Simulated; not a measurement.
**AlBH (doublet): PBE, BLYP, r2SCAN, B97M-V, PBE0, B3LYP, wB97M-V over vertical spin and charge gaps, def2-QZVPP**

How well do these functionals follow the top wave-function level for AlBH (doublet) over vertical spin and charge gaps?

The runs use an electronic-structure code, Gaussian basis; def2-QZVPP, all electrons in the functionals.

To be run: PBE, BLYP, r2SCAN, B97M-V, PBE0, B3LYP, wB97M-V, at charge 0, doublet; charge 0, quartet; charge 1, singlet; charge 1, triplet.

2 further runs of the same task are left out: 2 set aside as unsound or not needed.

## (1) The geometry

The geometry is a PBE0/def2-TZVP stationary point (not a proven minimum).

3 atoms, charge 0, spin multiplicity 2.

Atoms are counted from 1 here; the program's logs count them from 0.

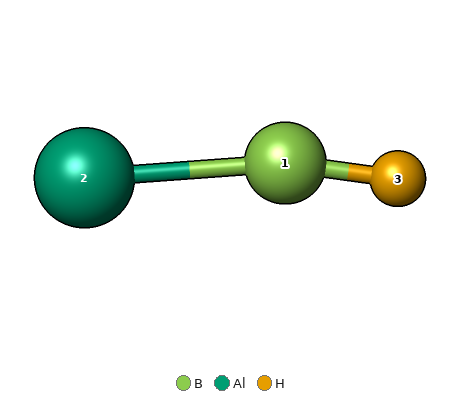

The structure; boron green, aluminium teal, hydrogen amber; atoms are numbered from 1 in the order of the file.

No dispersion term is added; B97M-V, wB97M-V hold VV10 nonlocal correlation. B3LYP takes the VWN-RPA correlation.

The geometry shown and the zero of energy belong to the point charge 0, doublet. The yardstick, UCCSD(T), and other wave-function levels (R restricted, U unrestricted, valence and pair active spaces) come from earlier runs.

## (2) PBE, charge 0, doublet

Input file in.yaml:

```yaml
crystal:
  periodic: [false, false, false]
  atoms:
    - {symbol: B, position_ang: [0.000000, -0.091982, 0.314337]}
    - {symbol: Al, position_ang: [0.000000, -0.033351, -1.805038]}
    - {symbol: H, position_ang: [0.000000, 0.125333, 1.490702]}
basis:
  gaussian: {orbitals: "def2-QZVPP.json"}
magnetization: {spin_polarized: true, initial_magnetization: 1}
hamiltonian: {xc: {name: PBE}}
output: {orbitals: {seedname: orbitals}}
```

The run is started by

```console
> dft run in.yaml --threads 1 --pin off --events-out ev --progress --plain --max-ram 2393MiB
```

Output (excerpt; [...] marks lines left out):

```text
Functional definition: PBE
  name "PBE"
  cite "Perdew, Burke & Ernzerhof, Phys. Rev. Lett. 77, 3865 (1996) doi:10.1103/PhysRevLett.77.3865"
  parent pbe
[...]
605 factors; their error is unknown
[...]
mean field -7281.02433269 eV, -267.5727089709 hartree, gradient 8.5e-6 eV, S^2 1.139239; 12 other end points of the search recorded, 0 dependent functions left out
reference -7281.02437669 eV, -267.5727105879 hartree; 10, 9 occupied and 147, 148 virtual orbitals, 605 factors
Total energy: -7281.02437669 eV, -267.5727105879 hartree
```

Run time: 34 s. Hardware: 1 thread of Arm Neoverse V1, shared host; peak memory 0.3 GiB.

From the report: ⟨S²⟩ of the determinant 1.139 (pure doublet: 0.75).

## (3) PBE, charge 0, quartet

in.yaml, as its differences from that of step 2:

```diff
@@ -8,3 +8,3 @@
   gaussian: {orbitals: "def2-QZVPP.json"}
-magnetization: {spin_polarized: true, initial_magnetization: 1}
+magnetization: {spin_polarized: true, initial_magnetization: 3}
 hamiltonian: {xc: {name: PBE}}
```

The command is unchanged.

Output (excerpt; [...] marks lines left out):

```text
Functional definition: PBE
  name "PBE"
  cite "Perdew, Burke & Ernzerhof, Phys. Rev. Lett. 77, 3865 (1996) doi:10.1103/PhysRevLett.77.3865"
  parent pbe
[...]
605 factors; their error is unknown
[...]
mean field -7280.81729649 eV, -267.5651005309 hartree, gradient 1.2e-5 eV, S^2 3.754547; 0 other end points of the search recorded, 0 dependent functions left out
reference -7280.81734433 eV, -267.5651022889 hartree; 11, 8 occupied and 146, 149 virtual orbitals, 605 factors
Total energy: -7280.81734433 eV, -267.5651022889 hartree
```

It took 3 s on 1 thread of Arm Neoverse V1, shared host.

From the report: ⟨S²⟩ of the determinant 3.755 (pure quartet: 3.75).

From charge 0, doublet: +4.8 kcal/mol.

## (4) PBE, charge 1, singlet

in.yaml, as its differences from that of step 3:

```diff
@@ -8,3 +8,4 @@
   gaussian: {orbitals: "def2-QZVPP.json"}
-magnetization: {spin_polarized: true, initial_magnetization: 3}
+total_charge: 1
+magnetization: {spin_polarized: true, initial_magnetization: 0}
 hamiltonian: {xc: {name: PBE}}
```

Same command.

Output (excerpt; [...] marks lines left out):

```text
Functional definition: PBE
  name "PBE"
  cite "Perdew, Burke & Ernzerhof, Phys. Rev. Lett. 77, 3865 (1996) doi:10.1103/PhysRevLett.77.3865"
  parent pbe
[...]
605 factors; their error is unknown
[...]
mean field -7273.37305628 eV, -267.2915297490 hartree, gradient 9.3e-6 eV, S^2 0.659552; 12 other end points of the search recorded, 0 dependent functions left out
reference -7273.37309922 eV, -267.2915313270 hartree; 9, 9 occupied and 148, 148 virtual orbitals, 605 factors
Total energy: -7273.37309922 eV, -267.2915313270 hartree
```

Wall time 30 s (1 thread of Arm Neoverse V1, shared host); peak memory 0.29 GiB.

From the report: ⟨S²⟩ of the determinant 0.660 (pure singlet: 0.00). The determinant is far from a pure spin state, so its energy mixes those of several spin states (harmless only where they are near-degenerate, as at dissociation).

From charge 0, doublet: +176.4 kcal/mol.

## (5) PBE, charge 1, triplet

in.yaml, as its differences from that of step 4:

```diff
@@ -9,3 +9,3 @@
 total_charge: 1
-magnetization: {spin_polarized: true, initial_magnetization: 0}
+magnetization: {spin_polarized: true, initial_magnetization: 2}
 hamiltonian: {xc: {name: PBE}}
```

Same command.

Output (excerpt; [...] marks lines left out):

```text
Functional definition: PBE
  name "PBE"
  cite "Perdew, Burke & Ernzerhof, Phys. Rev. Lett. 77, 3865 (1996) doi:10.1103/PhysRevLett.77.3865"
  parent pbe
[...]
605 factors; their error is unknown
[...]
mean field -7273.23402199 eV, -267.2864203329 hartree, gradient 1.7e-6 eV, S^2 2.004486; 5 other end points of the search recorded, 0 dependent functions left out
reference -7273.23406931 eV, -267.2864220719 hartree; 10, 8 occupied and 147, 149 virtual orbitals, 605 factors
Total energy: -7273.23406931 eV, -267.2864220719 hartree
```

It took 34 s on 1 thread of Arm Neoverse V1, shared host; peak memory 0.26 GiB.

From the report: ⟨S²⟩ of the determinant 2.004 (pure triplet: 2.00).

From charge 0, doublet: +179.6 kcal/mol.

## (6) BLYP, charge 0, doublet

in.yaml, as its differences from that of step 5:

```diff
@@ -8,5 +8,3 @@
   gaussian: {orbitals: "def2-QZVPP.json"}
-total_charge: 1
-magnetization: {spin_polarized: true, initial_magnetization: 2}
-hamiltonian: {xc: {name: PBE}}
-output: {orbitals: {seedname: orbitals}}
+magnetization: {spin_polarized: true, initial_magnetization: 1}
+hamiltonian: {xc: {name: BLYP}}
```

Same command.

Output (excerpt; [...] marks lines left out):

```text
Functional definition: BLYP
  name "BLYP"
  cite "Becke, Phys. Rev. A 38, 3098 (1988) doi:10.1103/PhysRevA.38.3098"
  cite "Lee, Yang & Parr, Phys. Rev. B 37, 785 (1988) doi:10.1103/PhysRevB.37.785"
[...]
605 factors; their error is unknown
[...]
mean field -7285.89034658 eV, -267.7515316830 hartree, gradient 8.7e-6 eV, S^2 0.932109; 11 other end points of the search recorded, 0 dependent functions left out
reference -7285.89062386 eV, -267.7515418727 hartree; 10, 9 occupied and 147, 148 virtual orbitals, 605 factors
Total energy: -7285.89062386 eV, -267.7515418727 hartree
```

Wall time 45 s (1 thread of Arm Neoverse V1, shared host); peak memory 0.29 GiB.

From the report: ⟨S²⟩ of the determinant 0.932 (pure doublet: 0.75).

## (7) BLYP, charge 0, quartet

in.yaml, as its differences from that of step 6:

```diff
@@ -8,3 +8,3 @@
   gaussian: {orbitals: "def2-QZVPP.json"}
-magnetization: {spin_polarized: true, initial_magnetization: 1}
+magnetization: {spin_polarized: true, initial_magnetization: 3}
 hamiltonian: {xc: {name: BLYP}}
```

Launched as before.

Output (excerpt; [...] marks lines left out):

```text
Functional definition: BLYP
  name "BLYP"
  cite "Becke, Phys. Rev. A 38, 3098 (1988) doi:10.1103/PhysRevA.38.3098"
  cite "Lee, Yang & Parr, Phys. Rev. B 37, 785 (1988) doi:10.1103/PhysRevB.37.785"
[...]
605 factors; their error is unknown
[...]
mean field -7285.44409949 eV, -267.7351324048 hartree, gradient 9.3e-6 eV, S^2 3.753673; 0 other end points of the search recorded, 0 dependent functions left out
reference -7285.44437521 eV, -267.7351425374 hartree; 11, 8 occupied and 146, 149 virtual orbitals, 605 factors
Total energy: -7285.44437521 eV, -267.7351425374 hartree
```

Run time: 3.3 s. Hardware: 1 thread of Arm Neoverse V1, shared host.

From the report: ⟨S²⟩ of the determinant 3.754 (pure quartet: 3.75).

From charge 0, doublet: +10.3 kcal/mol.

## (8) BLYP, charge 1, singlet

in.yaml, as its differences from that of step 7:

```diff
@@ -8,3 +8,4 @@
   gaussian: {orbitals: "def2-QZVPP.json"}
-magnetization: {spin_polarized: true, initial_magnetization: 3}
+total_charge: 1
+magnetization: {spin_polarized: true, initial_magnetization: 0}
 hamiltonian: {xc: {name: BLYP}}
```

Launched as before.

Output (excerpt; [...] marks lines left out):

```text
Functional definition: BLYP
  name "BLYP"
  cite "Becke, Phys. Rev. A 38, 3098 (1988) doi:10.1103/PhysRevA.38.3098"
  cite "Lee, Yang & Parr, Phys. Rev. B 37, 785 (1988) doi:10.1103/PhysRevB.37.785"
[...]
605 factors; their error is unknown
[...]
mean field -7278.45565862 eV, -267.4783119397 hartree, gradient 2.6e-6 eV, S^2 0.569684; 14 other end points of the search recorded, 0 dependent functions left out
reference -7278.45594121 eV, -267.4783223250 hartree; 9, 9 occupied and 148, 148 virtual orbitals, 605 factors
Total energy: -7278.45594121 eV, -267.4783223250 hartree
```

Wall time 35 s (1 thread of Arm Neoverse V1, shared host); peak memory 0.29 GiB.

From the report: ⟨S²⟩ of the determinant 0.570 (pure singlet: 0.00). The determinant is far from a pure spin state, so its energy mixes those of several spin states (harmless only where they are near-degenerate, as at dissociation).

From charge 0, doublet: +171.4 kcal/mol.

## (9) BLYP, charge 1, triplet

in.yaml, as its differences from that of step 8:

```diff
@@ -9,3 +9,3 @@
 total_charge: 1
-magnetization: {spin_polarized: true, initial_magnetization: 0}
+magnetization: {spin_polarized: true, initial_magnetization: 2}
 hamiltonian: {xc: {name: BLYP}}
```

The command is unchanged.

Output (excerpt; [...] marks lines left out):

```text
Functional definition: BLYP
  name "BLYP"
  cite "Becke, Phys. Rev. A 38, 3098 (1988) doi:10.1103/PhysRevA.38.3098"
  cite "Lee, Yang & Parr, Phys. Rev. B 37, 785 (1988) doi:10.1103/PhysRevB.37.785"
[...]
605 factors; their error is unknown
[...]
mean field -7278.18241173 eV, -267.4682703017 hartree, gradient 2.6e-6 eV, S^2 2.003985; 5 other end points of the search recorded, 0 dependent functions left out
reference -7278.18269792 eV, -267.4682808191 hartree; 10, 8 occupied and 147, 149 virtual orbitals, 605 factors
Total energy: -7278.18269792 eV, -267.4682808191 hartree
```

It took 31 s on 1 thread of Arm Neoverse V1, shared host; peak memory 0.26 GiB.

From the report: ⟨S²⟩ of the determinant 2.004 (pure triplet: 2.00).

From charge 0, doublet: +177.7 kcal/mol.

## (10) r2SCAN, charge 0, doublet

in.yaml, as its differences from that of step 9:

```diff
@@ -8,4 +8,3 @@
   gaussian: {orbitals: "def2-QZVPP.json"}
-total_charge: 1
-magnetization: {spin_polarized: true, initial_magnetization: 2}
-hamiltonian: {xc: {name: BLYP}}
+magnetization: {spin_polarized: true, initial_magnetization: 1}
+hamiltonian: {xc: {name: r2SCAN}}
```

Launched as before.

Output (excerpt; [...] marks lines left out):

```text
Functional definition: r2SCAN
  name "r2SCAN"
  cite "Furness, Kaplan, Ning, Perdew & Sun, J. Phys. Chem. Lett. 11, 8208 (2020) doi:10.1021/acs.jpclett.0c02405"
  cite "Furness, Kaplan, Ning, Perdew & Sun, J. Phys. Chem. Lett. 11, 9248 (2020) doi:10.1021/acs.jpclett.0c03077"
  parent r2scan
[...]
605 factors; their error is unknown
[...]
mean field -7284.64022701 eV, -267.7055906362 hartree, gradient 5.1e-6 eV, S^2 1.354801; 15 other end points of the search recorded, 0 dependent functions left out
reference -7284.64024916 eV, -267.7055914502 hartree; 10, 9 occupied and 147, 148 virtual orbitals, 605 factors
Total energy: -7284.64024916 eV, -267.7055914502 hartree
```

Run time: 2.3 min. Hardware: 1 thread of Arm Neoverse V1, shared host; peak memory 0.35 GiB.

From the report: ⟨S²⟩ of the determinant 1.355 (pure doublet: 0.75). The determinant is far from a pure spin state, so its energy mixes those of several spin states (harmless only where they are near-degenerate, as at dissociation).

## (11) r2SCAN, charge 0, quartet

in.yaml, as its differences from that of step 10:

```diff
@@ -8,3 +8,3 @@
   gaussian: {orbitals: "def2-QZVPP.json"}
-magnetization: {spin_polarized: true, initial_magnetization: 1}
+magnetization: {spin_polarized: true, initial_magnetization: 3}
 hamiltonian: {xc: {name: r2SCAN}}
```

Launched as before.

Output (excerpt; [...] marks lines left out):

```text
Functional definition: r2SCAN
  name "r2SCAN"
  cite "Furness, Kaplan, Ning, Perdew & Sun, J. Phys. Chem. Lett. 11, 8208 (2020) doi:10.1021/acs.jpclett.0c02405"
  cite "Furness, Kaplan, Ning, Perdew & Sun, J. Phys. Chem. Lett. 11, 9248 (2020) doi:10.1021/acs.jpclett.0c03077"
  parent r2scan
[...]
605 factors; their error is unknown
[...]
mean field -7284.47292429 eV, -267.6994423746 hartree, gradient 8.2e-5 eV, S^2 3.760434; 0 other end points of the search recorded, 0 dependent functions left out
reference -7284.47294741 eV, -267.6994432241 hartree; 11, 8 occupied and 146, 149 virtual orbitals, 605 factors
Total energy: -7284.47294741 eV, -267.6994432241 hartree
```

Run time: 8 s. Hardware: 1 thread of Arm Neoverse V1, shared host.

From the report: ⟨S²⟩ of the determinant 3.760 (pure quartet: 3.75).

From charge 0, doublet: +3.9 kcal/mol.

## (12) r2SCAN, charge 1, singlet

in.yaml, as its differences from that of step 11:

```diff
@@ -8,3 +8,4 @@
   gaussian: {orbitals: "def2-QZVPP.json"}
-magnetization: {spin_polarized: true, initial_magnetization: 3}
+total_charge: 1
+magnetization: {spin_polarized: true, initial_magnetization: 0}
 hamiltonian: {xc: {name: r2SCAN}}
```

Launched as before.

Output (excerpt; [...] marks lines left out):

```text
Functional definition: r2SCAN
  name "r2SCAN"
  cite "Furness, Kaplan, Ning, Perdew & Sun, J. Phys. Chem. Lett. 11, 8208 (2020) doi:10.1021/acs.jpclett.0c02405"
  cite "Furness, Kaplan, Ning, Perdew & Sun, J. Phys. Chem. Lett. 11, 9248 (2020) doi:10.1021/acs.jpclett.0c03077"
  parent r2scan
[...]
605 factors; their error is unknown
[...]
mean field -7276.91790160 eV, -267.4218004116 hartree, gradient 3.6e-6 eV, S^2 0.785651; 12 other end points of the search recorded, 0 dependent functions left out
reference -7276.91791853 eV, -267.4218010340 hartree; 9, 9 occupied and 148, 148 virtual orbitals, 605 factors
Total energy: -7276.91791853 eV, -267.4218010340 hartree
```

Run time: 60 s. Hardware: 1 thread of Arm Neoverse V1, shared host; peak memory 0.34 GiB.

From the report: ⟨S²⟩ of the determinant 0.786 (pure singlet: 0.00). The determinant is far from a pure spin state, so its energy mixes those of several spin states (harmless only where they are near-degenerate, as at dissociation).

From charge 0, doublet: +178.1 kcal/mol.

## (13) r2SCAN, charge 1, triplet

in.yaml, as its differences from that of step 12:

```diff
@@ -9,3 +9,3 @@
 total_charge: 1
-magnetization: {spin_polarized: true, initial_magnetization: 0}
+magnetization: {spin_polarized: true, initial_magnetization: 2}
 hamiltonian: {xc: {name: r2SCAN}}
```

Same command.

Output (excerpt; [...] marks lines left out):

```text
Functional definition: r2SCAN
  name "r2SCAN"
  cite "Furness, Kaplan, Ning, Perdew & Sun, J. Phys. Chem. Lett. 11, 8208 (2020) doi:10.1021/acs.jpclett.0c02405"
  cite "Furness, Kaplan, Ning, Perdew & Sun, J. Phys. Chem. Lett. 11, 9248 (2020) doi:10.1021/acs.jpclett.0c03077"
  parent r2scan
[...]
605 factors; their error is unknown
[...]
mean field -7276.90026375 eV, -267.4211522326 hartree, gradient 8.6e-6 eV, S^2 2.011277; 4 other end points of the search recorded, 0 dependent functions left out
reference -7276.90028080 eV, -267.4211528594 hartree; 10, 8 occupied and 147, 149 virtual orbitals, 605 factors
Total energy: -7276.90028080 eV, -267.4211528594 hartree
```

Run time: 62 s. Hardware: 1 thread of Arm Neoverse V1, shared host; peak memory 0.3 GiB.

From the report: ⟨S²⟩ of the determinant 2.011 (pure triplet: 2.00).

From charge 0, doublet: +178.5 kcal/mol.

## (14) B97M-V, charge 0, doublet

in.yaml, as its differences from that of step 13:

```diff
@@ -8,4 +8,3 @@
   gaussian: {orbitals: "def2-QZVPP.json"}
-total_charge: 1
-magnetization: {spin_polarized: true, initial_magnetization: 2}
-hamiltonian: {xc: {name: r2SCAN}}
+magnetization: {spin_polarized: true, initial_magnetization: 1}
+hamiltonian: {xc: {name: B97M-V}}
```

Launched as before.

Output (excerpt; [...] marks lines left out):

```text
Functional definition: B97M-V
  name "B97M-V"
  cite "Mardirossian & Head-Gordon, J. Chem. Phys. 142, 074111 (2015) doi:10.1063/1.4907719"
  cite "Becke, J. Chem. Phys. 107, 8554 (1997) doi:10.1063/1.475007"
  cite "Vydrov & Van Voorhis, J. Chem. Phys. 133, 244103 (2010) doi:10.1063/1.3521275"
  # Of w^i u^j: cxij and so on, Table III.
[...]
  gx(w, u) = cx00 + cx01*u + cx02*u^2 + (cx10 + cx11*u)*w
[...]
  gos(w, u) = cos00 + cos01*u + cos03*u^3 + cos10*w + cos32*w^3*u^2
[...]
      + integral(e_c_pw_mod_opposite_spin*gos(b97_w_opposite, b97_u_opposite)) + vv10(b, c)
605 factors; their error is unknown
[...]
mean field -7284.54796329 eV, -267.7022000071 hartree, gradient 4.7e-6 eV, S^2 0.890273; 5 other end points of the search recorded, 0 dependent functions left out
reference -7284.54802568 eV, -267.7022022998 hartree; 10, 9 occupied and 147, 148 virtual orbitals, 605 factors
Total energy: -7284.54802568 eV, -267.7022022998 hartree
```

Wall time 2.9 min (1 thread of Arm Neoverse V1, shared host); peak memory 0.4 GiB.

From the report: ⟨S²⟩ of the determinant 0.890 (pure doublet: 0.75).

## (15) B97M-V, charge 0, quartet

in.yaml, as its differences from that of step 14:

```diff
@@ -8,3 +8,3 @@
   gaussian: {orbitals: "def2-QZVPP.json"}
-magnetization: {spin_polarized: true, initial_magnetization: 1}
+magnetization: {spin_polarized: true, initial_magnetization: 3}
 hamiltonian: {xc: {name: B97M-V}}
```

The command is unchanged.

Output (excerpt; [...] marks lines left out):

```text
Functional definition: B97M-V
  name "B97M-V"
  cite "Mardirossian & Head-Gordon, J. Chem. Phys. 142, 074111 (2015) doi:10.1063/1.4907719"
  cite "Becke, J. Chem. Phys. 107, 8554 (1997) doi:10.1063/1.475007"
  cite "Vydrov & Van Voorhis, J. Chem. Phys. 133, 244103 (2010) doi:10.1063/1.3521275"
  # Of w^i u^j: cxij and so on, Table III.
[...]
  gx(w, u) = cx00 + cx01*u + cx02*u^2 + (cx10 + cx11*u)*w
[...]
  gos(w, u) = cos00 + cos01*u + cos03*u^3 + cos10*w + cos32*w^3*u^2
[...]
      + integral(e_c_pw_mod_opposite_spin*gos(b97_w_opposite, b97_u_opposite)) + vv10(b, c)
605 factors; their error is unknown
[...]
mean field -7284.28319454 eV, -267.6924699349 hartree, gradient 4.3e-5 eV, S^2 3.757829; 0 other end points of the search recorded, 0 dependent functions left out
reference -7284.28326161 eV, -267.6924723996 hartree; 11, 8 occupied and 146, 149 virtual orbitals, 605 factors
Total energy: -7284.28326161 eV, -267.6924723996 hartree
```

Wall time 12 s (1 thread of Arm Neoverse V1, shared host).

From the report: ⟨S²⟩ of the determinant 3.758 (pure quartet: 3.75).

From charge 0, doublet: +6.1 kcal/mol.

## (16) B97M-V, charge 1, singlet

in.yaml, as its differences from that of step 15:

```diff
@@ -8,3 +8,4 @@
   gaussian: {orbitals: "def2-QZVPP.json"}
-magnetization: {spin_polarized: true, initial_magnetization: 3}
+total_charge: 1
+magnetization: {spin_polarized: true, initial_magnetization: 0}
 hamiltonian: {xc: {name: B97M-V}}
```

Launched as before.

Output (excerpt; [...] marks lines left out):

```text
Functional definition: B97M-V
  name "B97M-V"
  cite "Mardirossian & Head-Gordon, J. Chem. Phys. 142, 074111 (2015) doi:10.1063/1.4907719"
  cite "Becke, J. Chem. Phys. 107, 8554 (1997) doi:10.1063/1.475007"
  cite "Vydrov & Van Voorhis, J. Chem. Phys. 133, 244103 (2010) doi:10.1063/1.3521275"
  # Of w^i u^j: cxij and so on, Table III.
[...]
  gx(w, u) = cx00 + cx01*u + cx02*u^2 + (cx10 + cx11*u)*w
[...]
  gos(w, u) = cos00 + cos01*u + cos03*u^3 + cos10*w + cos32*w^3*u^2
[...]
      + integral(e_c_pw_mod_opposite_spin*gos(b97_w_opposite, b97_u_opposite)) + vv10(b, c)
605 factors; their error is unknown
[...]
mean field -7276.88879377 eV, -267.4207307185 hartree, gradient 5.6e-6 eV, S^2 0.572109; 14 other end points of the search recorded, 0 dependent functions left out
reference -7276.88885592 eV, -267.4207330026 hartree; 9, 9 occupied and 148, 148 virtual orbitals, 605 factors
Total energy: -7276.88885592 eV, -267.4207330026 hartree
```

Wall time 1.9 min (1 thread of Arm Neoverse V1, shared host); peak memory 0.4 GiB.

From the report: ⟨S²⟩ of the determinant 0.572 (pure singlet: 0.00). The determinant is far from a pure spin state, so its energy mixes those of several spin states (harmless only where they are near-degenerate, as at dissociation).

From charge 0, doublet: +176.6 kcal/mol.

## (17) B97M-V, charge 1, triplet

in.yaml, as its differences from that of step 16:

```diff
@@ -9,3 +9,3 @@
 total_charge: 1
-magnetization: {spin_polarized: true, initial_magnetization: 0}
+magnetization: {spin_polarized: true, initial_magnetization: 2}
 hamiltonian: {xc: {name: B97M-V}}
```

Launched as before.

Output (excerpt; [...] marks lines left out):

```text
Functional definition: B97M-V
  name "B97M-V"
  cite "Mardirossian & Head-Gordon, J. Chem. Phys. 142, 074111 (2015) doi:10.1063/1.4907719"
  cite "Becke, J. Chem. Phys. 107, 8554 (1997) doi:10.1063/1.475007"
  cite "Vydrov & Van Voorhis, J. Chem. Phys. 133, 244103 (2010) doi:10.1063/1.3521275"
  # Of w^i u^j: cxij and so on, Table III.
[...]
  gx(w, u) = cx00 + cx01*u + cx02*u^2 + (cx10 + cx11*u)*w
[...]
  gos(w, u) = cos00 + cos01*u + cos03*u^3 + cos10*w + cos32*w^3*u^2
[...]
      + integral(e_c_pw_mod_opposite_spin*gos(b97_w_opposite, b97_u_opposite)) + vv10(b, c)
605 factors; their error is unknown
[...]
mean field -7276.80036587 eV, -267.4174810532 hartree, gradient 5.7e-7 eV, S^2 2.005865; 4 other end points of the search recorded, 0 dependent functions left out
reference -7276.80043460 eV, -267.4174835792 hartree; 10, 8 occupied and 147, 149 virtual orbitals, 605 factors
Total energy: -7276.80043460 eV, -267.4174835792 hartree
```

Run time: 2.7 min. Hardware: 1 thread of Arm Neoverse V1, shared host; peak memory 0.36 GiB.

From the report: ⟨S²⟩ of the determinant 2.006 (pure triplet: 2.00).

From charge 0, doublet: +178.7 kcal/mol.

(Part 1 of 2 ends here.)
